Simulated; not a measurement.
Geometry relaxation of Ir

Ir (Fm-3m, 1 atom in the cell), computed with DFT PBEsol, scalar-relativistic, plane waves, PAW, no spin polarisation.

The structure derives from an entry of the Crystallography Open Database. It belongs to a series of runs on one base structure; here: relaxed at 11 GPa. Figures and captions count atoms from 1; the log counts them from 0 in places.

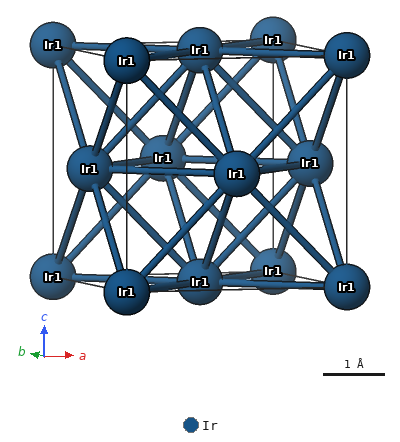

**Figure 1.** The structure as given in the input (ball-and-stick view of the cell 4 times as large as that of the calculation, set on its symmetry axes, seen at an oblique angle; atoms are numbered from 1 in the order of the input).

## Key numbers

- outcome: converged
- space group (tolerance 0.01 Å): Fm-3m (225)
- electrons treated: 17
- free energy: −11799.0566 eV
- Fermi energy: 26.683 eV
- gap on the k-point mesh: none (metallic)
- pressure: 11.00 GPa
- final volume: 13.70 Å³
- largest force (length of the vector) at the end: under 0.001 eV/Å
- final cell: a = 2.686 Å, b = 2.686 Å, c = 2.686 Å, α = 60.00°, β = 60.00°, γ = 60.00°
- hardware: 1 thread of Intel Xeon (Granite Rapids), 32 GiB of memory available, shared host
- wall time: 9.6 s
- peak memory: 0.37 GiB

## Remarks

Results for this metal are sensitive to the k-point mesh. Spin–orbit coupling is left out, which matters for Ir. The cell was relaxed to the target pressure of the input; what is minimised is then the enthalpy E + pV.

## The input
```yaml
crystal:
  lattice:
    - [0.0, 1.9080372842, 1.9080372842]
    - [1.9080372842, 0.0, 1.9080372842]
    - [1.9080372842, 1.9080372842, 0.0]
  atoms:
    - { symbol: Ir, position: [0.0, 0.0, 0.0] }
basis:
  ecutwfc: 420
kpoints:
  mp_grid: { grid: [20, 20, 20] }
hamiltonian:
  xc: pbesol
scf:
  occupations: { method: fermi_dirac, width: 0.15 }
output:
  forces: true
  stress: true
  eigenvalues: true
relax:
  adjacent_minimum: "off"
  f_tol: 0.001
  max_steps: 60
  cell: { stress_tol: 0.02, p_target: 11.0 }
```

Launch command:
```bash
dft run input.yaml --threads 1 --pin off --max-ram 3072MiB --backend cpu --events-out ev --progress --plain --runs-dir out
```

## Output
```
Engine: dft, x86_64-unknown-linux-gnu
Pseudopotentials: kind: paw
Pseudopotential: Ir, paw, valence charge 17, recommended cutoff 420 eV (normal), Ir.paw
Functional definition: PBEsol
  exchange = pbesol_x
  correlation = pbesol_c
Crystal: 1 atoms, lattice volume = 13.893 Å³
Basis set: ecut = 420 eV, 283 PW (Γ), exchange–correlation on 40×40×40 points (8 copies of the dense FFT grid, shifted against one another)
Bands: 13, of which v1, the nominal top of the filled ones, is band 9 counted from 1 (8 counted from 0)
Symmetry: 48 space group operations
Space group: Fm-3m (ITA 225), of the structure as read, at distance tolerance 2.4e-5 Å
k-points: 256 of 8000
Non-local potential: Ir, projectors of the file, l = 0: 3, l = 1: 2, l = 2: 2, l = 3: 1
PAW form: soft (Blöchl's): semilocal exchange-correlation on the pseudo side does not see the compensation charge
PAW frozen core: Ir, regenerated for the run's functional, and the local potential with it (the file was generated under x = pbe(κ = 0.804, μ = 0.2195149727645171), c = pbe(β = 0.06672455060314922))
PAW one-centre angular grid: Ir, 590 points (default); XC on 64 Gauss nodes
Initial density: superposition of atomic densities (neutral atoms: chi_scale 0, normalization atom), corrected by the library's trained network
Initial wavefunctions: pseudopotential atomic-orbital guess
Functional: x = pbesol(κ = 0.804, μ = 0.12345679012345678), c = pbesol(β = 0.046)
SCF iter   1: F=—  HF=-11799.066420 eV  |F-HF|=—  |Δ(HF+E_count)|=         —  Δρ=5.79e-3  dr2=1.78e-3  ethr=1.77e-3  ⟨swp⟩=5.0  Hψ=16155  notcnv=0
preconditioner: auto → none  [metal: Δε(μ)=0.016 eV  Ē_g=14.436 eV  σ=0.150 eV  W_gap=0.03  n_scr=0 (ndim 8)  ℏωp=29.9 eV  f_vac=0.000  D(μ)=0.84/eV (n_scr^D=14)]
SCF iter   2: F=—  HF=-11799.066145 eV  |F-HF|=—  |Δ(HF+E_count)|=   2.75e-4  Δρ=2.47e-3  dr2=1.35e-4  ethr=1.05e-5  ⟨swp⟩=2.3  Hψ=6736  notcnv=0
SCF iter   3: F=—  HF=-11799.066257 eV  |F-HF|=—  |Δ(HF+E_count)|=   1.12e-4  Δρ=1.03e-3  dr2=2.25e-5  ethr=7.96e-7  ⟨swp⟩=1.0  Hψ=3366  notcnv=0
SCF iter   4: F=—  HF=-11799.066284 eV  |F-HF|=—  |Δ(HF+E_count)|=   2.68e-5  Δρ=5.20e-5  dr2=1.15e-7  ethr=1.32e-7  ⟨swp⟩=2.0  Hψ=4386  notcnv=0
iter 5 did not close the SCF: its close was put off for the readings that it lacked (scf_convergence_deferred on its scf_iter line)
SCF iter   5: F=-11799.066284 eV  HF=-11799.066284 eV  |F-HF|=4.94e-9  |Δ(HF+E_count)|=   3.70e-8  Δρ=7.55e-6  dr2=6.73e-9  ethr=6.74e-10  ⟨swp⟩=2.4  Hψ=4915  notcnv=0
SCF iter   6: F=-11799.066284 eV  HF=-11799.066284 eV  |F-HF|=1.36e-10  |Δ(HF+E_count)|=   2.27e-9  Δρ=1.35e-6  dr2=2.01e-10  ethr=3.96e-11  ⟨swp⟩=1.9  Hψ=9927  notcnv=0
SCF 1 converged in 6 iterations: F = -11799.066284 eV  dr2 = 2.01e-10
  greatest PAW one-centre occupation: 1.000 electrons in one spin orbital (limit 2), on the Ir atom at site 0 (counted from 0), in its partial waves of l = 0
relax step   1: F+E_penalty+E_count = -11799.06628418 eV  Δ(F+E_penalty+E_count) = +0.000e0 eV  max|allowed force component| = 0.000e0 eV/Å  Δτ_max = 0.0000 Å  P = +5.018 GPa  Ω = 13.893 Å³  (6 SCF iters, dr2 threshold 1.00e-7 eV, accepted)
Crystal: 1 atoms, lattice volume = 13.331 Å³
Basis set: ecut = 420 eV, 259 PW (Γ), exchange–correlation on 40×40×40 points (8 copies of the dense FFT grid, shifted against one another)
Initial density: handed on by an earlier stage of this run
Initial wavefunctions: those handed on with the density
iter 1 solved again at ethr=1.62e-6 eV; its pass at ethr=3.10e-3 eV (dr2=2.75e-4 eV) is discarded
SCF iter   1: F=—  HF=-11799.017504 eV  |F-HF|=—  |Δ(HF+E_count)|=         —  Δρ=1.79e-3  dr2=1.85e-4  ethr=1.62e-6  ⟨swp⟩=1.7  Hψ=23041  notcnv=0
preconditioner: auto → none  [metal: Δε(μ)=0.008 eV  Ē_g=14.961 eV  σ=0.150 eV  W_gap=0.01  n_scr=0 (ndim 8)  ℏωp=30.5 eV  f_vac=0.000  D(μ)=0.77/eV (n_scr^D=8)]
SCF iter   2: F=—  HF=-11799.017534 eV  |F-HF|=—  |Δ(HF+E_count)|=   3.01e-5  Δρ=8.13e-4  dr2=2.16e-5  ethr=1.09e-6  ⟨swp⟩=2.3  Hψ=4355  notcnv=0
SCF iter   3: F=—  HF=-11799.017557 eV  |F-HF|=—  |Δ(HF+E_count)|=   2.29e-5  Δρ=2.22e-4  dr2=2.28e-6  ethr=1.27e-7  ⟨swp⟩=1.7  Hψ=4578  notcnv=0
SCF iter   4: F=-11799.017559 eV  HF=-11799.017559 eV  |F-HF|=2.52e-9  |Δ(HF+E_count)|=   1.90e-6  Δρ=1.58e-5  dr2=1.15e-8  ethr=5.88e-10  ⟨swp⟩=2.9  Hψ=12927  notcnv=0
SCF 2 converged in 4 iterations: F = -11799.017559 eV  dr2 = 1.15e-8
relax step   2: F+E_penalty+E_count = -11799.01755914 eV  Δ(F+E_penalty+E_count) = +4.873e-2 eV  max|allowed force component| = 0.000e0 eV/Å  Δτ_max = 0.0000 Å  P = +23.650 GPa  Ω = 13.331 Å³  energy of the carried Pulay correction = +2.566e-4 eV  (4 SCF iters, dr2 threshold 1.00e-7 eV, rejected (line search))
Crystal: 1 atoms, lattice volume = 13.707 Å³
iter 1 solved again at ethr=3.93e-7 eV; its pass at ethr=3.10e-3 eV (dr2=6.67e-5 eV) is discarded
SCF iter   1: F=—  HF=-11799.057294 eV  |F-HF|=—  |Δ(HF+E_count)|=         —  Δρ=1.19e-3  dr2=8.36e-5  ethr=3.93e-7  ⟨swp⟩=2.7  Hψ=23794  notcnv=0
preconditioner: auto → none  [metal: Δε(μ)=0.015 eV  Ē_g=14.609 eV  σ=0.150 eV  W_gap=0.02  n_scr=0 (ndim 8)  ℏωp=30.1 eV  f_vac=0.000  D(μ)=0.82/eV (n_scr^D=8)]
SCF iter   2: F=—  HF=-11799.057312 eV  |F-HF|=—  |Δ(HF+E_count)|=   1.77e-5  Δρ=5.52e-4  dr2=1.05e-5  ethr=3.93e-7  ⟨swp⟩=2.0  Hψ=4427  notcnv=0
SCF iter   3: F=—  HF=-11799.057322 eV  |F-HF|=—  |Δ(HF+E_count)|=   1.00e-5  Δρ=1.48e-4  dr2=1.18e-6  ethr=6.17e-8  ⟨swp⟩=2.1  Hψ=5292  notcnv=0
SCF iter   4: F=—  HF=-11799.057320 eV  |F-HF|=—  |Δ(HF+E_count)|=   1.36e-6  Δρ=1.12e-5  dr2=5.84e-9  ethr=6.93e-9  ⟨swp⟩=2.2  Hψ=4610  notcnv=0
SCF iter   5: F=—  HF=-11799.057320 eV  |F-HF|=—  |Δ(HF+E_count)|=   1.70e-9  Δρ=4.12e-7  dr2=5.73e-12  ethr=3.43e-11  ⟨swp⟩=1.5  Hψ=3664  notcnv=0
SCF iter   6: F=-11799.057320 eV  HF=-11799.057320 eV  |F-HF|=5.46e-12  |Δ(HF+E_count)|=  7.28e-12  Δρ=7.42e-8  dr2=2.36e-13  ethr=1.00e-12  ⟨swp⟩=5.0  Hψ=12330  notcnv=0
SCF 3 converged in 6 iterations: F = -11799.057320 eV  dr2 = 2.36e-13
relax step   3: F+E_penalty+E_count = -11799.05732032 eV  Δ(F+E_penalty+E_count) = +8.964e-3 eV  max|allowed force component| = 0.000e0 eV/Å  Δτ_max = 0.0000 Å  P = +10.680 GPa  Ω = 13.707 Å³  energy of the carried Pulay correction = +8.356e-5 eV  (6 SCF iters, accepted)
Crystal: 1 atoms, lattice volume = 13.697 Å³
iter 1 solved again at ethr=3.55e-10 eV; its pass at ethr=3.10e-3 eV (dr2=6.04e-8 eV) is discarded
SCF iter   1: F=—  HF=-11799.056625 eV  |F-HF|=—  |Δ(HF+E_count)|=         —  Δρ=3.31e-5  dr2=7.00e-8  ethr=3.55e-10  ⟨swp⟩=2.9  Hψ=22691  notcnv=0
preconditioner: auto → none  [metal: Δε(μ)=0.015 eV  Ē_g=14.617 eV  σ=0.150 eV  W_gap=0.02  n_scr=0 (ndim 8)  ℏωp=30.1 eV  f_vac=0.000  D(μ)=0.82/eV (n_scr^D=8)]
SCF iter   2: F=-11799.056625 eV  HF=-11799.056625 eV  |F-HF|=7.49e-9  |Δ(HF+E_count)|=   1.47e-8  Δρ=1.49e-5  dr2=7.62e-9  ethr=3.55e-10  ⟨swp⟩=3.7  Hψ=9286  notcnv=0
SCF 4 converged in 2 iterations: F = -11799.056625 eV  dr2 = 7.62e-9
relax step   4: F+E_penalty+E_count = -11799.05662475 eV  Δ(F+E_penalty+E_count) = +6.956e-4 eV  max|allowed force component| = 0.000e0 eV/Å  Δτ_max = 0.0000 Å  P = +11.009 GPa  Ω = 13.697 Å³  energy of the carried Pulay correction = +8.825e-5 eV  (2 SCF iters, dr2 threshold 1.00e-7 eV, accepted)
Basis set: ecut = 420 eV, 283 PW (Γ), exchange–correlation on 36×36×36 points (8 copies of the dense FFT grid, shifted against one another)
Initial wavefunctions: pseudopotential atomic-orbital guess (no wavefunctions were taken with the density)
iter 1 solved again at ethr=4.62e-8 eV; its pass at ethr=3.10e-3 eV (dr2=7.85e-6 eV) is discarded
SCF iter   1: F=—  HF=-11799.056524 eV  |F-HF|=—  |Δ(HF+E_count)|=         —  Δρ=4.97e-5  dr2=6.92e-8  ethr=4.62e-8  ⟨swp⟩=3.0  Hψ=25193  notcnv=0
SCF iter   2: F=—  HF=-11799.056527 eV  |F-HF|=—  |Δ(HF+E_count)|=   3.10e-6  Δρ=2.23e-5  dr2=1.25e-8  ethr=4.07e-10  ⟨swp⟩=2.3  Hψ=5547  notcnv=0
SCF iter   3: F=—  HF=-11799.056527 eV  |F-HF|=—  |Δ(HF+E_count)|=   1.87e-9  Δρ=2.82e-6  dr2=6.07e-10  ethr=7.37e-11  ⟨swp⟩=2.1  Hψ=5272  notcnv=0
SCF iter   4: F=—  HF=-11799.056527 eV  |F-HF|=—  |Δ(HF+E_count)|=  1.31e-10  Δρ=6.97e-7  dr2=1.47e-11  ethr=3.57e-12  ⟨swp⟩=2.4  Hψ=5219  notcnv=0
SCF iter   5: F=-11799.056527 eV  HF=-11799.056527 eV  |F-HF|=1.09e-11  |Δ(HF+E_count)|=  5.46e-12  Δρ=2.56e-8  dr2=6.22e-14  ethr=1.00e-12  ⟨swp⟩=4.1  Hψ=11189  notcnv=0
SCF 5 converged in 5 iterations: F = -11799.056527 eV  dr2 = 6.22e-14
relax step   5: F+E_penalty+E_count = -11799.05652691 eV  Δ(F+E_penalty+E_count) = +9.784e-5 eV  max|allowed force component| = 0.000e0 eV/Å  Δτ_max = 0.0000 Å  P = +11.023 GPa  Ω = 13.697 Å³  stress off target by 2.27e-2 GPa  SCF on the basis re-selected at this cell (its energy is not comparable with the rows above)  (5 SCF iters)
basis re-selected at this cell: Δ(F+E_penalty+E_count) = +9.784e-5 eV, ΔP = +0.013 GPa vs the last step (what re-selecting the basis moved, of the pressure what is left beyond the Pulay correction that the steps carried, after the strain that the cell walked since its last selection, with what the two solves' SCF thresholds leave and, on support functions, any second-order correction that the steps lacked; it is no measure of the basis error at this ecutwfc). The dense FFT grid was sized anew with the basis: this SCF ran on 18×18×18 points, the steps before it on 20×20×20, so part of this shift can come from that change (see relax.cell in the input reference). This SCF's stress stands 2.27e-2 GPa from its target on what of the cell is left free (relax.cell.stress_tol is 2.00e-2 GPa) and its largest allowed force component is 0.00e0 eV/Å (relax.f_tol is 1.00e-3 eV/Å): not within both, so this SCF does not close the relaxation
Crystal: 1 atoms, lattice volume = 13.698 Å³
iter 1 solved again at ethr=1.65e-12 eV; its pass at ethr=3.10e-3 eV (dr2=2.81e-10 eV) is discarded
SCF iter   1: F=—  HF=-11799.056575 eV  |F-HF|=—  |Δ(HF+E_count)|=         —  Δρ=2.26e-6  dr2=3.29e-10  ethr=1.65e-12  ⟨swp⟩=3.0  Hψ=22736  notcnv=0
preconditioner: auto → none  [metal: Δε(μ)=0.015 eV  Ē_g=14.616 eV  σ=0.150 eV  W_gap=0.02  n_scr=0 (ndim 8)  ℏωp=30.1 eV  f_vac=0.000  D(μ)=0.82/eV (n_scr^D=8)]
SCF iter   2: F=-11799.056576 eV  HF=-11799.056576 eV  |F-HF|=2.91e-11  |Δ(HF+E_count)|=   7.13e-7  Δρ=1.05e-6  dr2=3.71e-11  ethr=1.65e-12  ⟨swp⟩=3.0  Hψ=8836  notcnv=0
SCF 6 converged in 2 iterations: F = -11799.056576 eV  dr2 = 3.71e-11
relax step   6: F+E_penalty+E_count = -11799.05657560 eV  Δ(F+E_penalty+E_count) = -4.869e-5 eV  max|allowed force component| = 0.000e0 eV/Å  Δτ_max = 0.0000 Å  P = +11.000 GPa  Ω = 13.698 Å³  energy of the carried Pulay correction = -3.341e-7 eV  (2 SCF iters, dr2 threshold 1.29e-9 eV, accepted)
iter 1 solved again at ethr=4.73e-8 eV; its pass at ethr=3.10e-3 eV (dr2=8.05e-6 eV) is discarded
SCF iter   1: F=—  HF=-11799.056574 eV  |F-HF|=—  |Δ(HF+E_count)|=         —  Δρ=1.19e-6  dr2=4.94e-11  ethr=4.73e-8  ⟨swp⟩=3.0  Hψ=25193  notcnv=0
eigensolver tolerance schedule: the retry pair's looser diagonalisation over-reported the residual by 162711.70 of it (diagonalisation noise at an unbounded share of the residual, at the tolerance the schedule requests for it); recorded, not acted on — ethr = c·dr2/N_el stays at c = 1.0e-1
SCF iter   2: F=—  HF=-11799.056576 eV  |F-HF|=—  |Δ(HF+E_count)|=   1.77e-6  Δρ=5.01e-7  dr2=1.34e-11  ethr=1.00e-12  ⟨swp⟩=3.0  Hψ=6732  notcnv=0
SCF iter   3: F=—  HF=-11799.056576 eV  |F-HF|=—  |Δ(HF+E_count)|=  7.28e-12  Δρ=2.05e-7  dr2=1.90e-12  ethr=1.00e-12  ⟨swp⟩=1.0  Hψ=3328  notcnv=0
SCF iter   4: F=-11799.056576 eV  HF=-11799.056576 eV  |F-HF|=5.46e-12  |Δ(HF+E_count)|=  5.46e-12  Δρ=3.19e-8  dr2=7.68e-14  ethr=1.00e-12  ⟨swp⟩=4.0  Hψ=10427  notcnv=0
SCF 7 converged in 4 iterations: F = -11799.056576 eV  dr2 = 7.68e-14
relax step   7: F+E_penalty+E_count = -11799.05657560 eV  Δ(F+E_penalty+E_count) = -5.457e-12 eV  max|allowed force component| = 0.000e0 eV/Å  Δτ_max = 0.0000 Å  P = +11.000 GPa  Ω = 13.698 Å³  stress off target by 3.48e-5 GPa  SCF on the basis re-selected at this cell (its energy is not comparable with the rows above)  (4 SCF iters)
```

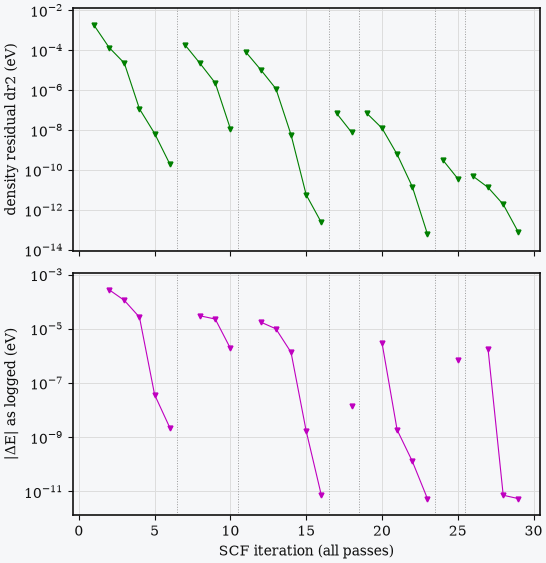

**Figure 2.** Convergence of the self-consistent field: density residual dr2 and size of the energy change against the SCF iteration. The dotted lines part the SCF passes of the relaxation: geometry steps, rejected trials and re-solves on a re-selected basis. The 7 passes take 2 to 6 iterations each, 29 in all.

```
basis re-selected at this cell: Δ(F+E_penalty+E_count) = -5.457e-12 eV, ΔP = +0.000 GPa vs the last step (what re-selecting the basis moved, of the pressure what is left beyond the Pulay correction that the steps carried, after the strain that the cell walked since its last selection, with what the two solves' SCF thresholds leave and, on support functions, any second-order correction that the steps lacked; it is no measure of the basis error at this ecutwfc). This SCF's stress stands 3.48e-5 GPa from its target on what of the cell is left free (relax.cell.stress_tol is 2.00e-2 GPa) and its largest allowed force component is 0.00e0 eV/Å (relax.f_tol is 1.00e-3 eV/Å): within both
SCF converged after 4 iterations
Free energy (F): -11799.056576 eV
Harris-Foulkes:  -11799.056576 eV  (|F-HF|=5.46e-12)
Internal energy: -11798.993442 eV  (E = F + TS)
E sigma→0 (E₀):  -11799.025009 eV
Entropy (-TS):   -0.063133 eV (-63.133 meV/atom)
Fermi energy:    26.682779 eV
--- Per-component energies (eV) ---
  E_band       = -69.919399
  E_kinetic    = 624.787372
  E_local      = -1028.997046  (includes V_loc(G=0)·N_el)
  E_nonlocal   = 75.925671
  E_hartree    = 396.806288
  E_xc         = -267.164646
  E_vxc        = -300.576119  (∫ρ·V_xc dr)
  E_paw        = -9088.859970  (= ΣΔE_a)
  E_vpaw       = -234.671916  (= ΣTr[D̂ρ^β])
  E_aug_tail   = 0.000053  (compensation charges beyond the density's cutoff)
  E_ewald      = -2511.756449
  E_core_change = 0.265285  (= ΣΔE_core)
  E_smearing   = -0.063133  (= −TS)
  E_closure    = 0.000000  (closes the sum)
  Σ components = -11799.056576   (vs F -11799.056576, Δ=0.00e0)
--- Forces (eV/Å), atoms counted from 1 ---
  atom   1  Ir    -0.00000000     0.00000000     0.00000000
  max |Σ_I F_I| component: 3.94e-31 eV/Å
--- Stress (GPa, compression-positive) ---
       11.000035      -0.000000      -0.000000
       -0.000000      11.000035      -0.000000
       -0.000000      -0.000000      11.000035
  P = ⅓ Tr σ = 11.0000 GPa (110.000 kbar)
--- Band table (eV; the first three rows and the last of 256) ---
  k-point 0: bands = ["-66.2751", "-22.6906", "-22.6906", "-22.6906", "15.1881", "22.6166", "22.6166", "22.6166", "25.4744", "25.4744", "40.1830", "45.8637", "45.8637"]
  k-point 1: bands = ["-66.2732", "-22.7133", "-22.6936", "-22.6936", "15.3046", "22.5516", "22.6677", "22.6677", "25.4391", "25.4391", "40.3886", "45.3173", "46.0598"]
  k-point 2: bands = ["-66.2678", "-22.7791", "-22.7026", "-22.7026", "15.6438", "22.3802", "22.8057", "22.8057", "25.3557", "25.3557", "40.9648", "44.1531", "46.6352"]
  k-point 255: bands = ["-66.1726", "-23.2780", "-23.2780", "-23.0286", "20.1146", "21.5839", "21.5839", "24.7938", "28.3124", "35.1131", "35.9488", "35.9488", "40.3582"]
--- Relaxed structure (5 steps of the walk, 4 accepted, 2 SCFs on fresh bases) ---
  F+E_penalty+E_count = -11799.05657560 eV   max|allowed force component| = 0.000e0 eV/Å   (the final SCF, on the basis selected at the relaxed cell)
  cell:  # Å, volume = 13.6976 Å³
    - [-5.096367222745765e-34, 1.8990587509628314, 1.8990587509628314]
    - [1.8990587509628314, -4.2041795220639494e-34, 1.8990587509628314]
    - [1.8990587509628314, 1.8990587509628314, -1.1469563023265953e-34]
  atoms:
    - { symbol: Ir, position: [0.0, 0.0, 0.0] }
```

## Trajectory as extended XYZ (Å, eV, eV/Å), 7 frames, from step=1 to step=7
```
1
Lattice="0.0000 1.9080 1.9080 1.9080 0.0000 1.9080 1.9080 1.9080 0.0000" Properties=species:S:1:pos:R:3:forces:R:3 step=1 energy=-11799.06628 pressure_GPa=5.02
Ir    0.0000    0.0000    0.0000    0.0000   0.0000   0.0000
1
Lattice="0.0000 1.8819 1.8819 1.8819 0.0000 1.8819 1.8819 1.8819 0.0000" Properties=species:S:1:pos:R:3:forces:R:3 step=2 energy=-11799.01756 pressure_GPa=23.65 accepted=F
Ir    0.0000    0.0000    0.0000    0.0000   0.0000   0.0000
1
Lattice="0.0000 1.8995 1.8995 1.8995 0.0000 1.8995 1.8995 1.8995 0.0000" Properties=species:S:1:pos:R:3:forces:R:3 step=3 energy=-11799.05732 pressure_GPa=10.68
Ir    0.0000    0.0000    0.0000    0.0000   0.0000   0.0000
1
Lattice="0.0000 1.8990 1.8990 1.8990 0.0000 1.8990 1.8990 1.8990 0.0000" Properties=species:S:1:pos:R:3:forces:R:3 step=4 energy=-11799.05662 pressure_GPa=11.01
Ir    0.0000    0.0000    0.0000    0.0000   0.0000   0.0000
1
Lattice="0.0000 1.8990 1.8990 1.8990 0.0000 1.8990 1.8990 1.8990 0.0000" Properties=species:S:1:pos:R:3:forces:R:3 step=5 energy=-11799.05653 pressure_GPa=11.02
Ir    0.0000    0.0000    0.0000    0.0000   0.0000   0.0000
1
Lattice="0.0000 1.8991 1.8991 1.8991 0.0000 1.8991 1.8991 1.8991 0.0000" Properties=species:S:1:pos:R:3:forces:R:3 step=6 energy=-11799.05658 pressure_GPa=11.00
Ir    0.0000    0.0000    0.0000    0.0000   0.0000   0.0000
1
Lattice="0.0000 1.8991 1.8991 1.8991 0.0000 1.8991 1.8991 1.8991 0.0000" Properties=species:S:1:pos:R:3:forces:R:3 step=7 energy=-11799.05658 pressure_GPa=11.00
Ir    0.0000    0.0000    0.0000    0.0000   0.0000   0.0000
```
